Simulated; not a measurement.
# BiTe: single-point calculation

The run: single-point calculation of BiTe (Fm-3m, 2 atoms in the cell). Method and program: DFT PBEsol, scalar-relativistic, plane waves, PAW, no spin polarisation.

The structure derives from an entry of the Crystallography Open Database.

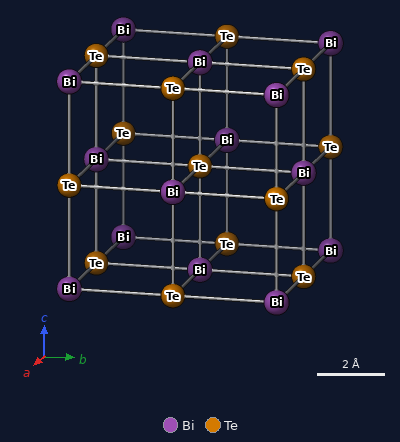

**Figure 1.** The input geometry (ball-and-stick view of the cell 4 times as large as that of the calculation, set on its symmetry axes, seen slightly off an axis). Near neighbours in the crystal (not all of them lie inside the picture): Bi has 6 Te at 3.23 to 3.24 Å; Te has 6 Bi at 3.23 to 3.24 Å.

**Results in brief**

```tsv
quantity	value
outcome	converged
space group (tolerance 0.01 Å)	Fm-3m (225)
electrons treated	31
free energy	−19143.6652 eV
Fermi energy	9.632 eV
gap on the k-point mesh	none (metallic)
pressure	−1.85 GPa
largest force (length of the vector)	under 0.001 eV/Å
hardware	1 thread of Arm Neoverse N1, 98 GiB of memory available, shared host
wall time	14 s
peak memory	0.34 GiB
```

Spin–orbit coupling is left out, which matters for Bi.

**Input**
```yaml
crystal:
  lattice:
    - [0.0, 3.235, 3.235]
    - [3.235, 0.0, 3.235]
    - [3.235, 3.235, 0.0]
  atoms:
    - { symbol: Bi, position: [0.0, 0.0, 0.0] }
    - { symbol: Te, position: [0.5, 0.5, 0.5] }
basis:
  ecutwfc: 420
  fft_grid_basis: typed
kpoints:
  mp_grid: { grid: [8, 8, 8] }
hamiltonian:
  xc: pbesol
  pseudopotentials: { kind: paw }
scf:
  occupations: { method: gaussian, width: 0.05 }
output:
  forces: true
  stress: true
  eigenvalues: true
  bader: true
  write_density: true
  volumetric_format: npy
```

Command:
```bash
dft run input.yaml --threads 1 --pin off --max-ram 2560MiB --backend cpu --events-out ev --progress --plain --runs-dir out
```

**What the program printed**
```
Engine: dft, aarch64-unknown-linux-gnu
Pseudopotentials: kind: paw
Pseudopotential: Bi, paw, valence charge 15, recommended cutoff 420 eV (normal), Bi.paw
Pseudopotential: Te, paw, valence charge 16, recommended cutoff 420 eV (normal), Te.paw
Functional definition: PBEsol
  exchange = pbesol_x
  correlation = pbesol_c
Crystal: 2 atoms, lattice volume = 67.710 Å³
Basis set: ecut = 420 eV, 1363 PW (Γ), exchange–correlation on 64×64×64 points (8 copies of the dense FFT grid, shifted against one another)
Bands: 20, of which v1, the nominal top of the filled ones, is band 16 counted from 1 (15 counted from 0)
Symmetry: 48 space group operations
Space group: Fm-3m (ITA 225), of the structure as read, at distance tolerance 4.1e-5 Å
k-points: 29 of 512
Non-local potential: Bi, projectors of the file, l = 0: 2, l = 1: 2, l = 2: 2, l = 3: 2
Non-local potential: Te, projectors of the file, l = 0: 2, l = 1: 2, l = 2: 2, l = 3: 2
PAW form: soft (Blöchl's): semilocal exchange-correlation on the pseudo side does not see the compensation charge
PAW frozen core: Bi, regenerated for the run's functional, and the local potential with it (the file was generated under x = pbe(κ = 0.804, μ = 0.2195149727645171), c = pbe(β = 0.06672455060314922))
PAW frozen core: Te, regenerated for the run's functional, and the local potential with it (the file was generated under x = pbe(κ = 0.804, μ = 0.2195149727645171), c = pbe(β = 0.06672455060314922))
PAW one-centre angular grid: Bi, 590 points (default); XC on 64 Gauss nodes
PAW one-centre angular grid: Te, 590 points (default); XC on 64 Gauss nodes
Initial density: superposition of atomic densities (neutral atoms: chi_scale 0, normalization atom), corrected by the library's trained network
Initial wavefunctions: pseudopotential atomic-orbital guess
Functional: x = pbesol(κ = 0.804, μ = 0.12345679012345678), c = pbesol(β = 0.046)
SCF iter   1: F=—  HF=-19143.669152 eV  |F-HF|=—  |Δ(HF+E_count)|=         —  Δρ=2.26e-3  dr2=7.08e-3  ethr=1.77e-3  ⟨swp⟩=6.4  Hψ=2990  notcnv=0
preconditioner: auto → LDOS  [metal: Δε(μ)=0.024 eV  Ē_g=9.440 eV  σ=0.050 eV  W_gap=0.26  n_scr=14 (ndim 8)  ℏωp=15.0 eV  f_vac=0.012  D(μ)=2.64/eV (n_scr^D=14)  β→1.0]
SCF iter   2: F=—  HF=-19143.665403 eV  |F-HF|=—  |Δ(HF+E_count)|=   3.75e-3  Δρ=7.39e-4  dr2=7.71e-4  ethr=2.28e-5  ⟨swp⟩=2.7  Hψ=1261  notcnv=0  defer=10
preconditioner: auto → Kerker (q_TF=auto, 2.395 Å⁻¹)  [metal: Δε(μ)=0.017 eV  Ē_g=9.447 eV  σ=0.050 eV  W_gap=0.19  n_scr=14 (ndim 8)  ℏωp=15.0 eV  f_vac=0.009  D(μ)=2.70/eV (n_scr^D=14)  β→0.5]
SCF iter   3: F=—  HF=-19143.665197 eV  |F-HF|=—  |Δ(HF+E_count)|=   2.06e-4  Δρ=2.33e-4  dr2=6.65e-5  ethr=2.49e-6  ⟨swp⟩=1.8  Hψ=625  notcnv=0  defer=10
SCF iter   4: F=—  HF=-19143.665175 eV  |F-HF|=—  |Δ(HF+E_count)|=   2.21e-5  Δρ=4.37e-5  dr2=1.73e-6  ethr=2.14e-7  ⟨swp⟩=2.8  Hψ=986  notcnv=0  defer=10
SCF iter   5: F=—  HF=-19143.665174 eV  |F-HF|=—  |Δ(HF+E_count)|=   3.18e-7  Δρ=1.21e-5  dr2=2.36e-7  ethr=5.57e-9  ⟨swp⟩=2.1  Hψ=756  notcnv=0  defer=10
SCF iter   6: F=-19143.665174 eV  HF=-19143.665174 eV  |F-HF|=1.76e-9  |Δ(HF+E_count)|=   6.35e-8  Δρ=3.56e-6  dr2=1.65e-8  ethr=3.23e-10  ⟨swp⟩=8.5  Hψ=3163  notcnv=0
SCF 1 converged in 6 iterations: F = -19143.665174 eV  dr2 = 1.65e-8
  greatest PAW one-centre occupation: 0.998 electrons in one spin orbital (limit 2), on the Te atom at site 1 (counted from 0), in its partial waves of l = 2
```

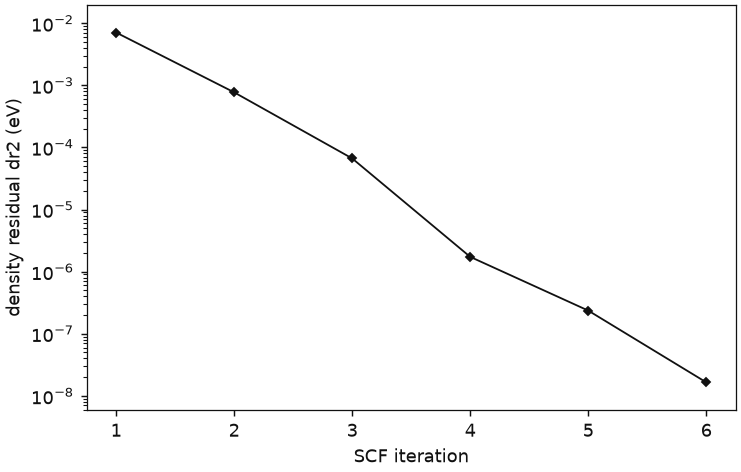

**Figure 2.** Convergence of the self-consistent field: density residual dr2 against the SCF iteration. The residual falls at every step.

```
SCF converged after 6 iterations
Free energy (F): -19143.665174 eV
Harris-Foulkes:  -19143.665174 eV  (|F-HF|=1.76e-9)
Internal energy: -19143.661779 eV  (E = F + TS)
E sigma→0 (E₀):  -19143.663477 eV
Entropy (-TS):   -0.003395 eV (-1.698 meV/atom)
Fermi energy:    9.631530 eV
--- Per-component energies (eV) ---
  E_band       = -367.537197
  E_kinetic    = 482.172812
  E_local      = -2765.353296  (includes V_loc(G=0)·N_el)
  E_nonlocal   = 254.278700
  E_hartree    = 1288.239462
  E_xc         = -273.452116
  E_vxc        = -247.983024  (∫ρ·V_xc dr)
  E_paw        = -15093.855539  (= ΣΔE_a)
  E_vpaw       = -667.125798  (= ΣTr[D̂ρ^β])
  E_aug_tail   = -0.000643  (compensation charges beyond the density's cutoff)
  E_ewald      = -3036.155726
  E_core_change = 0.464567  (= ΣΔE_core)
  E_smearing   = -0.003395  (= −TS)
  E_closure    = 0.000000  (closes the sum)
  Σ components = -19143.665174   (vs F -19143.665174, Δ=0.00e0)
--- Forces (eV/Å), atoms counted from 1 ---
  atom   1  Bi    -0.00000000     0.00000000    -0.00000000
  atom   2  Te     0.00000000    -0.00000000     0.00000000
  max |Σ_I F_I| component: 2.42e-29 eV/Å
--- Stress (GPa, compression-positive) ---
       -1.845445      -0.000000       0.000000
        0.000000      -1.845445      -0.000000
        0.000000       0.000000      -1.845445
  P = ⅓ Tr σ = -1.8454 GPa (-18.454 kbar)
--- Band table (eV; the first three rows and the last of 29) ---
  k-point 0: bands = ["-27.5610", "-27.5610", "-27.5595", "-27.5595", "-27.5595", "-13.3952", "-13.3952", "-13.3906", "-13.3906", "-13.3906", "-3.8718", "1.5223", "7.1247", "7.1247", "7.1247", "11.8120", "11.8120", "11.8120", "14.3167", "14.3167"]
  k-point 1: bands = ["-27.5609", "-27.5609", "-27.5595", "-27.5595", "-27.5595", "-13.3959", "-13.3959", "-13.3904", "-13.3898", "-13.3898", "-3.7323", "1.1800", "7.1700", "7.1700", "7.2600", "11.1733", "11.2895", "11.2895", "14.1433", "14.5986"]
  k-point 2: bands = ["-27.5609", "-27.5609", "-27.5594", "-27.5593", "-27.5593", "-13.3977", "-13.3977", "-13.3898", "-13.3874", "-13.3874", "-3.3199", "0.3333", "7.3174", "7.3174", "7.5405", "10.1085", "10.3107", "10.3107", "14.4345", "15.4015"]
  k-point 28: bands = ["-27.5611", "-27.5606", "-27.5592", "-27.5592", "-27.5587", "-13.4055", "-13.3955", "-13.3873", "-13.3873", "-13.3802", "-1.5828", "-1.1970", "4.6791", "4.6791", "8.0886", "9.4003", "13.5825", "13.5825", "14.7766", "14.7766"]
--- Bader charges: 2 sites ---
  site symbol  charge [e]  shift [e]
     0     Bi      0.3986     0.0000
     1     Te     -0.3986     0.0000
  estimated error of the sums over rays = 4.2e-4 e
```
